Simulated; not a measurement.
## Charge state 0 of Li_i (8-fold void) in Li9S3N (Pm-3m)

Aim: the structure, spin and electronic states of Li_i (8-fold void) in Li9S3N (Pm-3m) with charge 0. The model is a cell of 104 host atoms with 1 Li put in.

Main program and level: unnamed code; plane-wave PAW DFT, PBEsol; relaxation and single points of a defect supercell.

## (1) The starting structure

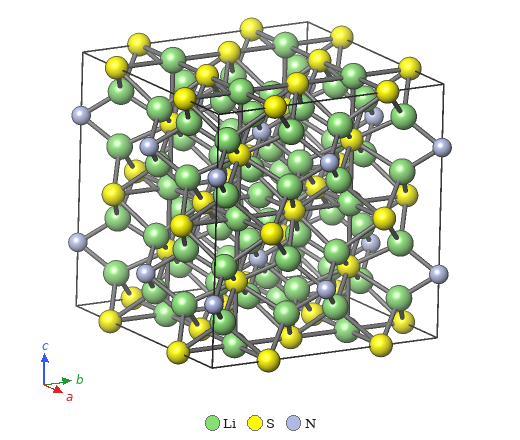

The starting structure, seen slightly off an axis (lithium green, sulfur yellow, nitrogen light blue). Some periodic images of atoms are drawn too.

The cell holds 105 atoms: 73 Li, 24 S and 8 N. Its edges and angles: a = 10.909 Å, b = 10.909 Å, c = 10.909 Å, α = 90.0°, β = 90.0°, γ = 90.0°. It derives from Li9S3N (space group Pm-3m). Nearest the centre at fractional (0.000, 0.000, 0.250): Li105 at 0.00 Å, Li9 at 2.28 Å, Li53 at 2.28 Å, Li34 at 2.28 Å, Li81 at 2.28 Å, Li57 at 2.28 Å, Li30 at 2.28 Å, Li2 at 2.28 Å.

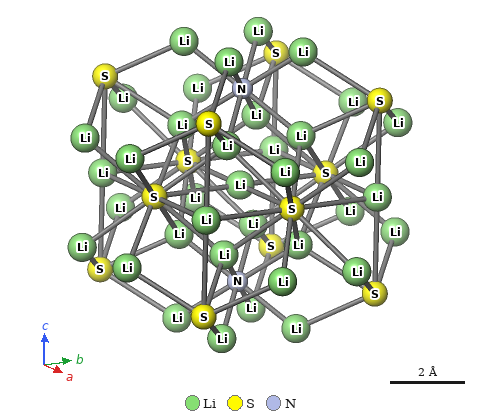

The atoms within 5 Å of the centre.

Screening for the image-charge correction: ε∞ = 4.54, ε0 = 11.18, from a response run on this crystal (DFPT, PBEsol) at that run's own cell.

The cell's shortest repeat is 10.9 Å.

The total moment is held at 1 μB.

## (2) Relaxation, PBEsol

Each atom starts 0.05 Å or so off its site in a random direction: a symmetric start keeps its symmetry, and would miss off-centre moves and Jahn–Teller distortions. Forces are taken at one point at (¼, ¼, ¼). The electron count is odd, so at least one spin is unpaired; this run locks the moment at 1 μB.

Input file q0_M1.relax/input.yaml:

```yaml
crystal:
  lattice:
    - [5.45472802, 0.0, 0.0]
    - [0.0, 5.45472802, 0.0]
    - [0.0, 0.0, 5.45472802]
  atoms:
    - { symbol: Li, position: [0.78303726, 0.21696274, 0.78303726] }
    - { symbol: Li, position: [0.21696274, 0.21696274, 0.21696274] }
    - { symbol: Li, position: [0.78303726, 0.78303726, 0.78303726] }
    - { symbol: Li, position: [0.21696274, 0.78303726, 0.21696274] }
    - { symbol: Li, position: [0.78303726, 0.21696274, 0.21696274] }
    - { symbol: Li, position: [0.78303726, 0.78303726, 0.21696274] }
    - { symbol: Li, position: [0.5, 0.5, 0.5] }
    - { symbol: Li, position: [0.21696274, 0.78303726, 0.78303726] }
    - { symbol: Li, position: [0.21696274, 0.21696274, 0.78303726] }
    - { symbol: S, position: [0.5, 0.5, 0.0] }
    - { symbol: S, position: [0.0, 0.5, 0.5] }
    - { symbol: S, position: [0.5, 0.0, 0.5] }
    - { symbol: "N", position: [0.0, 0.0, 0.0] }
  supercell: [2, 2, 2]
  defects: [{ interstitial: { symbol: Li, position: [0.0, 0.0, 0.25] } }]
basis:
  ecutwfc: 420
  xc_grid: 2
hamiltonian:
  xc: pbesol
kpoints:
  mp_grid: { grid: [1, 1, 1], shift: [0.25, 0.25, 0.25] }
magnetization:
  spin_polarized: true
  initial_magnetization: 1
  spin_locking: { lock_magnetization: hard }
scf:
  occupations: { method: fixed }
  max_iter: 60
output:
  forces: true
  charged_corrections: { epsilon: 4.54, static_epsilon: 11.18 }
relax:
  f_tol: 0.02
  max_steps: 80
  random_displacement: { amplitude: 0.05, seed: 3866 }
checkpoint:
  write: "../q0_M1.relax.run"
  compress: false
  write_wavefunctions: true
  write_every: 100000
```

Command:

```bash
> dft run input.yaml --threads 4 --pin off --max-ram 7536MiB --backend cpu --events-out ev --progress --plain --runs-dir out
```

Numbers of over 12 decimals in the logs are rounded to 6 here.

The program printed:

```text
[... repeated set-up lines and file paths are left out, and long positions are rounded to six places ...]
Engine: dft, aarch64-unknown-linux-gnu
Pseudopotentials: kind: paw
Pseudopotential: Li, paw, valence charge 3, recommended cutoff 420 eV (normal), Li.paw
Pseudopotential: S, paw, valence charge 6, recommended cutoff 420 eV (normal), S.paw
Pseudopotential: N, paw, valence charge 5, recommended cutoff 420 eV (normal), N.paw
Functional definition: PBEsol
  exchange = pbesol_x
  correlation = pbesol_c
Crystal: 105 atoms, lattice volume = 1298.402 Å³
Basis set: ecut = 420 eV, 25413 PW (Γ), exchange–correlation on 150×150×150 points (8 copies of the dense FFT grid, shifted against one another)
Bands: 307, of which v1, the nominal top of the filled ones, is band 202 counted from 1 (201 counted from 0)
Symmetry: 1 space group operations
k-points: 1
Non-local potential: Li, projectors of the file, l = 0: 3, l = 1: 2, l = 2: 1
Non-local potential: S, projectors of the file, l = 0: 2, l = 1: 2, l = 2: 2
Non-local potential: N, projectors of the file, l = 0: 2, l = 1: 2, l = 2: 1
PAW form: soft (Blöchl's): semilocal exchange-correlation on the pseudo side does not see the compensation charge
PAW frozen core: S, regenerated for the run's functional, and the local potential with it (the file was generated under x = pbe(κ = 0.804, μ = 0.219515), c = pbe(β = 0.066725))
PAW frozen core: N, regenerated for the run's functional, and the local potential with it (the file was generated under x = pbe(κ = 0.804, μ = 0.219515), c = pbe(β = 0.066725))
PAW one-centre angular grid: Li, 110 points (default); XC on 64 Gauss nodes
PAW one-centre angular grid: S, 110 points (default); XC on 64 Gauss nodes
PAW one-centre angular grid: N, 110 points (default); XC on 64 Gauss nodes
Initial density: superposition of atomic densities (chi_scale 0.1, normalization cell, long waves kept (reshape's long-wave potential 0.10 eV rms))
Starting moments: Σ|m| = 1 μB on 105 of 105 sites
Initial wavefunctions: pseudopotential atomic-orbital guess
Functional: x = pbesol(κ = 0.804, μ = 0.123457), c = pbesol(β = 0.046)
SCF iter   1: F=—  HF=-39206.968646 eV  |F-HF|=—  |Δ(HF+E_count)|=         —  Δρ=2.09e-2 (↑2.00e-2 ↓2.09e-2)  dr2=5.16e1  dr2_m=2.42e-2  M=1.000 μB ∫|m|=1.001 μB  β_m=0.30  ethr=3.10e-3  ⟨swp⟩=6.0  Hψ=1856  notcnv=0  defer=202
preconditioner: auto → Resta (q_TF=auto, 2.245 Å⁻¹)  ε∞=3.3  [insulator: Δε(μ)=0.264 eV  Ē_g=10.905 eV  n_scr=250 (ndim 8)  ℏωp=16.4 eV  f_vac=0.000  ε∞_Penn≈3.3]
spin=Collinear: Resta preconditioning applied to the charge; magnetization (m = ρ↑ − ρ↓) channel mixes plain (no charge-response kernel on spin).
SCF iter   2: F=—  HF=-39196.666953 eV  |F-HF|=—  |Δ(HF+E_count)|=    1.03e1  Δρ=1.25e-2 (↑1.16e-2 ↓1.25e-2)  dr2=1.47e1  dr2_m=8.66e-3  M=1.000 μB ∫|m|=1.007 μB  β_m=0.43  ethr=3.10e-3  ⟨swp⟩=2.0  Hψ=898  notcnv=0  defer=201
SCF iter   3: F=—  HF=-39192.916344 eV  |F-HF|=—  |Δ(HF+E_count)|=    3.75e0  Δρ=6.35e-3 (↑6.03e-3 ↓6.35e-3)  dr2=2.92e0  dr2_m=1.73e-3  M=1.000 μB ∫|m|=1.046 μB  β_m=0.61  ethr=3.10e-3  ⟨swp⟩=2.5  Hψ=930  notcnv=0  defer=205
SCF iter   4: F=—  HF=-39192.098364 eV  |F-HF|=—  |Δ(HF+E_count)|=   8.18e-1  Δρ=1.24e-3 (↑1.24e-3 ↓1.21e-3)  dr2=9.72e-2  dr2_m=1.88e-4  M=1.000 μB ∫|m|=1.142 μB  β_m=0.68  ethr=7.26e-4  ⟨swp⟩=2.5  Hψ=658  notcnv=0  defer=206
SCF iter   5: F=—  HF=-39192.107749 eV  |F-HF|=—  |Δ(HF+E_count)|=   9.39e-3  Δρ=8.21e-4 (↑8.21e-4 ↓8.16e-4)  dr2=4.00e-2  dr2_m=4.50e-5  M=1.000 μB ∫|m|=1.173 μB  β_m=0.61  ethr=2.41e-5  ⟨swp⟩=2.0  Hψ=738  notcnv=0  defer=207
SCF iter   6: F=—  HF=-39192.103739 eV  |F-HF|=—  |Δ(HF+E_count)|=   4.01e-3  Δρ=2.85e-4 (↑2.65e-4 ↓2.85e-4)  dr2=3.23e-3  dr2_m=1.91e-5  M=1.000 μB ∫|m|=1.181 μB  β_m=0.71  ethr=9.93e-6  ⟨swp⟩=2.0  Hψ=627  notcnv=0  defer=207
SCF iter   7: F=—  HF=-39192.104048 eV  |F-HF|=—  |Δ(HF+E_count)|=   3.09e-4  Δρ=4.70e-5 (↑4.68e-5 ↓4.70e-5)  dr2=1.39e-4  dr2_m=1.77e-6  M=1.000 μB ∫|m|=1.191 μB  β_m=0.83  ethr=8.02e-7  ⟨swp⟩=2.0  Hψ=834  notcnv=0  defer=207
SCF iter   8: F=—  HF=-39192.104128 eV  |F-HF|=—  |Δ(HF+E_count)|=   8.06e-5  Δρ=3.06e-5 (↑3.06e-5 ↓3.02e-5)  dr2=6.20e-5  dr2_m=2.02e-7  M=1.000 μB ∫|m|=1.194 μB  β_m=0.71  ethr=3.46e-8  ⟨swp⟩=2.0  Hψ=623  notcnv=0  defer=207
SCF iter   9: F=—  HF=-39192.104121 eV  |F-HF|=—  |Δ(HF+E_count)|=   7.16e-6  Δρ=1.09e-5 (↑9.74e-6 ↓1.09e-5)  dr2=6.70e-6  dr2_m=6.28e-8  M=1.000 μB ∫|m|=1.195 μB  β_m=0.66  ethr=2.48e-9  ⟨swp⟩=2.0  Hψ=1501  notcnv=0
SCF iter  10: F=-39192.104121 eV  HF=-39192.104121 eV  |F-HF|=1.97e-8  |Δ(HF+E_count)|=   6.05e-7  Δρ=2.88e-6 (↑2.88e-6 ↓2.44e-6)  dr2=3.26e-7  dr2_m=1.90e-8  M=1.000 μB ∫|m|=1.195 μB  ethr=1.66e-9  ⟨swp⟩=3.0  Hψ=1231  notcnv=0
SCF 1 converged in 10 iterations: F = -39192.104121 eV  dr2 = 3.26e-7
  greatest PAW one-centre occupation: 1.000 electrons in one spin orbital (limit 2), on the Li atom at site 52 (counted from 0), in its partial waves of l = 0
relax step   1: F+E_penalty+E_count = -39192.10412058 eV  Δ(F+E_penalty+E_count) = +0.000e0 eV  max|allowed force component| = 1.267e0 eV/Å  Δτ_max = 0.0000 Å  (10 SCF iters, dr2 threshold 1.00e-5 eV, accepted)
[... the SCF cycles and remarks between the steps are left out from here to the last step ...]
relax step   2: F+E_penalty+E_count = -39193.19260599 eV  Δ(F+E_penalty+E_count) = -1.088e0 eV  max|allowed force component| = 4.834e-1 eV/Å  Δτ_max = 0.1323 Å  (6 SCF iters, dr2 threshold 1.00e-4 eV, accepted)
relax step   3: F+E_penalty+E_count = -39193.39355003 eV  Δ(F+E_penalty+E_count) = -2.009e-1 eV  max|allowed force component| = 6.502e-2 eV/Å  Δτ_max = 0.0808 Å  (6 SCF iters, dr2 threshold 1.46e-5 eV, accepted)
relax step   4: F+E_penalty+E_count = -39193.39882715 eV  Δ(F+E_penalty+E_count) = -5.277e-3 eV  max|allowed force component| = 4.103e-2 eV/Å  Δτ_max = 0.0309 Å  (10 SCF iters, accepted)
SCF iter   1: F=—  HF=-39193.404990 eV  |F-HF|=—  |Δ(HF+E_count)|=         —  Δρ=1.83e-4 (↑1.66e-4 ↓1.83e-4)  dr2=1.71e-3  dr2_m=4.34e-6  M=1.000 μB ∫|m|=1.203 μB  β_m=0.30  ethr=5.14e-6  ⟨swp⟩=5.0  Hψ=1007  notcnv=0  defer=207
SCF iter   2: F=—  HF=-39193.404818 eV  |F-HF|=—  |Δ(HF+E_count)|=   1.73e-4  Δρ=1.26e-4 (↑1.14e-4 ↓1.26e-4)  dr2=8.07e-4  dr2_m=2.51e-6  M=1.000 μB ∫|m|=1.203 μB  β_m=0.60  ethr=4.24e-7  ⟨swp⟩=1.0  Hψ=630  notcnv=0  defer=207
SCF iter   3: F=—  HF=-39193.404680 eV  |F-HF|=—  |Δ(HF+E_count)|=   1.38e-4  Δρ=3.89e-5 (↑3.82e-5 ↓3.89e-5)  dr2=1.10e-4  dr2_m=1.86e-7  M=1.000 μB ∫|m|=1.204 μB  β_m=0.55  ethr=2.00e-7  ⟨swp⟩=2.0  Hψ=623  notcnv=0  defer=200
SCF iter   4: F=—  HF=-39193.404659 eV  |F-HF|=—  |Δ(HF+E_count)|=   2.01e-5  Δρ=1.05e-5 (↑1.05e-5 ↓9.66e-6)  dr2=9.00e-6  dr2_m=4.66e-8  M=1.000 μB ∫|m|=1.204 μB  β_m=0.63  ethr=2.74e-8  ⟨swp⟩=2.0  Hψ=623  notcnv=0  defer=200
SCF iter   5: F=—  HF=-39193.403738 eV  |F-HF|=—  |Δ(HF+E_count)|=   9.21e-4  Δρ=4.05e-6 (↑3.75e-6 ↓4.05e-6)  dr2=6.01e-7  dr2_m=5.59e-9  M=1.000 μB ∫|m|=1.204 μB  β_m=0.80  ethr=2.23e-9  ⟨swp⟩=2.0  Hψ=623  notcnv=0  defer=200
iter 6 did not close the SCF: its close was put off for a magnetic moment that had not settled (scf_convergence_deferred on its scf_iter line)
SCF iter   6: F=-39193.403738 eV  HF=-39193.403738 eV  |F-HF|=1.49e-8  |Δ(HF+E_count)|=   1.23e-7  Δρ=8.46e-7 (↑7.89e-7 ↓8.46e-7)  dr2=3.95e-8  dr2_m=5.10e-10  M=1.000 μB ∫|m|=1.204 μB  β_m=0.80  ethr=2.48e-11  ⟨swp⟩=3.0  Hψ=1322  notcnv=0
SCF iter   7: F=-39193.403738 eV  HF=-39193.403738 eV  |F-HF|=2.06e-8  |Δ(HF+E_count)|=   9.79e-9  Δρ=7.00e-7 (↑7.00e-7 ↓6.58e-7)  dr2=2.81e-8  dr2_m=3.03e-10  M=1.000 μB ∫|m|=1.204 μB  ethr=9.81e-12  ⟨swp⟩=1.0  Hψ=1245  notcnv=0
SCF 5 converged in 7 iterations: F = -39193.403738 eV  dr2 = 2.81e-8
relax step   5: F+E_penalty+E_count = -39193.40373826 eV  Δ(F+E_penalty+E_count) = -4.911e-3 eV  max|allowed force component| = 9.737e-3 eV/Å  Δτ_max = 0.0079 Å  (7 SCF iters, accepted)
NSCF: frozen V_eff on 1 k-points
the band table was solved once a step of the walk had ended and its energy, with any forces and stress, was formed, with the checks that follow a solve (3008 applications of the Hamiltonian). They found nothing against the state; [...]
SCF converged after 7 iterations
Stability checked in part: among states of this total moment the steps that led to this state did not find it unstable. No probe was made; neither looks for a lower state of another moment (fixed_total_moment; see scf.lower_state_search)
Magnetization: 1.0000 μB (202.0000 up, 201.0000 down)
Absolute magnetization: 1.2031 μB (∫|ρ↑−ρ↓|, with the PAW one-centre terms)
Spin contamination: 0.0024 ħ² per cell (⟨S²⟩ above its minimum at these occupations)
Per-site moments (μB) at R_I (Å): [(0.00193177, 0.841112), (0.00120093, 0.838685), (0.00185005, 0.842670), [... 102 left out ...]
Free energy (F): -39193.403738 eV
Harris-Foulkes:  -39193.403738 eV  (|F-HF|=2.06e-8)
Internal energy: -39193.403738 eV  (E = F + TS)
E sigma→0 (E₀):  -39193.403738 eV
Fermi energy:    6.528240 (↑ 6.528240, ↓ 3.655911) eV
--- Per-component energies (eV) ---
  E_band       = -6007.319293
  E_kinetic    = 5279.583201
  E_local      = -12777.287462  (includes V_loc(G=0)·N_el)
  E_nonlocal   = -1367.695713
  E_hartree    = 3883.131467
  E_xc         = -3613.063593
  E_vxc        = -3784.096961  (∫ρ·V_xc dr)
  E_paw        = -16430.389875  (= ΣΔE_a)
  E_vpaw       = -1124.082526  (= ΣTr[D̂ρ^β])
  E_aug_tail   = 0.002035  (compensation charges beyond the density's cutoff)
  E_ewald      = -14169.395372
  E_core_change = 1.711574  (= ΣΔE_core)
  E_smearing   = -0.000000  (= −TS)
  E_closure    = 0.000000  (closes the sum)
  Σ components = -39193.403738   (vs F -39193.403738, Δ=0.00e0)
--- Forces (eV/Å), atoms counted from 1 ---
  atom   1  Li    -0.00170765     0.00058586    -0.00002164
  atom   2  Li    -0.00010597    -0.00021746    -0.00041883
  [... 6 atoms left out ...]
  atom   9  Li     0.00073639     0.00138128    -0.00048200
  [... 20 atoms left out ...]
  atom  30  Li     0.00276360    -0.00030066     0.00122705
  [... 3 atoms left out ...]
  atom  34  Li     0.00486100    -0.00078600    -0.00062387
  [... 2 atoms left out ...]
  atom  37  S     -0.00453352    -0.00046398     0.00141924
  [... 15 atoms left out ...]
  atom  53  Li    -0.00116329    -0.00062852     0.00065444
  [... 3 atoms left out ...]
  atom  57  Li    -0.00043845     0.00080233    -0.00300604
  [... 23 atoms left out ...]
  atom  81  Li    -0.00188993    -0.00057456     0.00253538
  [... 2 atoms left out ...]
  atom  84  Li    -0.00032523    -0.00249340    -0.00341758
  [... 20 atoms left out ...]
  atom 105  Li    -0.00137278     0.00264298    -0.00373466
  max |Σ_I F_I| component: 3.91e-6 eV/Å
--- Band table (eV) ---
  k-point 0 ↑: bands = ["-41.5522", "-41.5512", "-41.5465", "-41.5452", [... 299 left out ...] "11.8171", "11.8334", "11.8522", "11.8985"]
  k-point 0 ↓: bands = ["-41.5523", "-41.5514", "-41.5466", "-41.5453", [... 299 left out ...] "11.8664", "11.8842", "11.8884", "11.9190"]
--- Relaxed structure (5 steps of the walk, 5 accepted, 0 SCFs on fresh bases) ---
  F+E_penalty+E_count = -39193.40373826 eV   max|allowed force component| = 9.737e-3 eV/Å
  atoms:
    - { symbol: Li, position: [0.392314, 0.108370, 0.391668] }
    - { symbol: Li, position: [0.115075, 0.113072, 0.096239] }
    [... 6 atoms left out ...]
    - { symbol: Li, position: [0.115229, 0.112691, 0.403774] }
    [... 20 atoms left out ...]
    - { symbol: Li, position: [0.113716, 0.885646, 0.095587] }
    [... 3 atoms left out ...]
    - { symbol: Li, position: [0.114473, 0.886048, 0.403739] }
    [... 2 atoms left out ...]
    - { symbol: S, position: [0.000154, 0.758967, 0.249590] }
    [... 15 atoms left out ...]
    - { symbol: Li, position: [0.886632, 0.114005, 0.403945] }
    [... 3 atoms left out ...]
    - { symbol: Li, position: [0.885937, 0.113396, 0.096069] }
    [... 23 atoms left out ...]
    - { symbol: Li, position: [0.885314, 0.886490, 0.403305] }
    [... 2 atoms left out ...]
    - { symbol: Li, position: [0.885266, 0.886951, 0.096008] }
    [... 20 atoms left out ...]
    - { symbol: Li, position: [0.000410, -0.000279, 0.250136] }
```

It took 4 min on 4 threads of Arm Neoverse V1, shared host; peak memory 4 GiB; 16 min of CPU time.

Step by step:

| step | energy less that of the first step (eV) | largest force component (eV/Å) |
| --- | --- | --- |
| 1 | 0.0000 | 1.2670 |
| 2 | -1.0885 | 0.4834 |
| 3 | -1.2894 | 0.0650 |
| 4 | -1.2947 | 0.0410 |
| 5 | -1.2996 | 0.0097 |

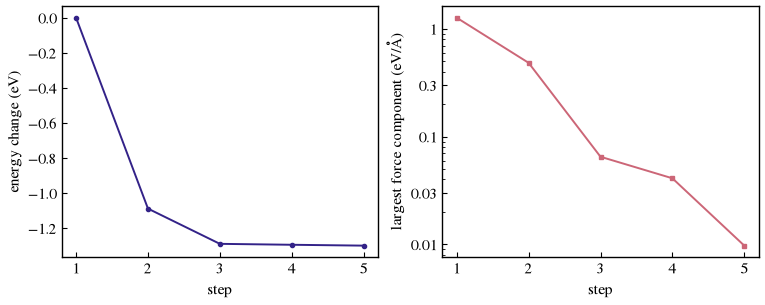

Energy and largest force along the relaxation.

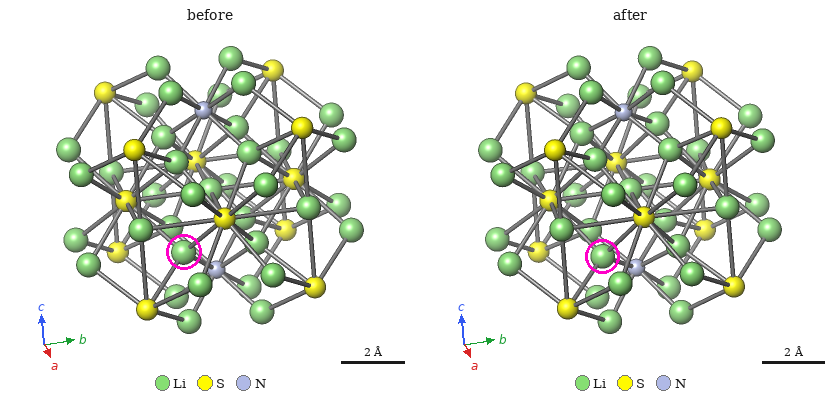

Before and after: the atoms that start within 5 Å of the centre. Li30, which moves most, is ringed if it is among them.

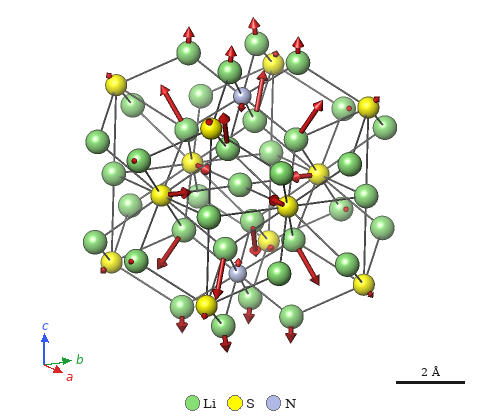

Displacements in the relaxation from the typed sites near the centre, exaggerated, the mean shift taken out; the longest in the cell stands for 0.16 Å.

The atoms that moved most (Å, from the sites as typed, ahead of the random displacement, the mean shift of all atoms taken out):

| atom | dx | dy | dz | length |
| --- | --- | --- | --- | --- |
| Li30 | 0.055 | -0.062 | -0.139 | 0.161 |
| Li53 | -0.056 | 0.062 | 0.138 | 0.161 |
| Li9 | 0.071 | 0.048 | 0.136 | 0.161 |
| Li34 | 0.063 | -0.057 | 0.135 | 0.160 |
| Li84 | -0.071 | -0.048 | -0.134 | 0.159 |
| Li57 | -0.063 | 0.056 | -0.133 | 0.158 |
| Li2 | 0.070 | 0.052 | -0.132 | 0.158 |
| Li81 | -0.070 | -0.053 | 0.131 | 0.157 |

The largest force component ends at 0.0097 eV/Å, within the tolerance of 0.02 eV/Å. The energy fell by 1.30 eV, counted from the randomly displaced start.

Neighbours of Li105 at the end:

| atom | distance (Å) |
| --- | --- |
| Li34 | 2.428 |
| Li81 | 2.428 |
| Li9 | 2.428 |
| Li53 | 2.431 |
| Li2 | 2.432 |
| Li84 | 2.433 |
| Li30 | 2.433 |
| Li57 | 2.434 |

[end of part 1 of 2]

[Logs are printed without paths, hosts, clocks, repeated set-up lines and the standing remarks that a program may print on its own settings, such as how far it seeks lower states.]

[Hosts, paths, dates, database ids (printed as entryN), source tags and the programs' standing remarks are cut or masked in the printed files.]

[A defect's name tells the site on which it was built; relaxed atoms can leave that site.]

[For some hosts the program warned that the k-mesh of the response run may be too coarse for force constants and the static dielectric constant; such warnings are not shown here.]
